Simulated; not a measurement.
# The crystal structure of GaCuCl₄

GaCuCl₄ in the tetragonal space group P4̄2c; a = 5.428 Å and c = 10.004 Å. Cell and atoms were relaxed with PBEsol.

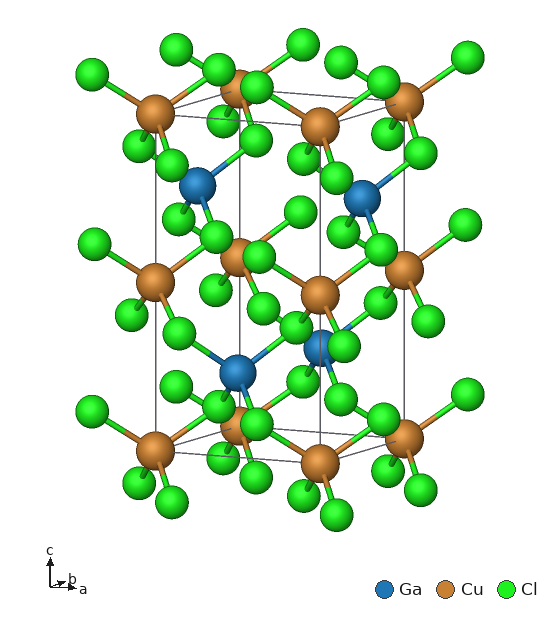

The frame is the conventional cell. Atoms beyond the cell are drawn where they complete the neighbours of those inside.

**By how many Cl atoms is Ga surrounded, and in which shape?** Four Cl, at the corners of a regular tetrahedron, 2.20 Å away.

**By how many Cl atoms is Cu surrounded, and in which shape?** Four Cl, at the corners of a tetrahedron, 2.29 Å away.

**And seen from Cl: to which atoms is it bound?** To one Cu and one Ga.

The structure is taken as given: this run doesn't tell whether it is the form that the compound takes at room conditions.

Cost of the run (cell relaxation, PBEsol, GaCuCl4, 12 atoms, k-mesh 5×5×3, cutoff 420 eV): 5.2 min of wall time on 1 thread of Arm Neoverse N1, shared host.
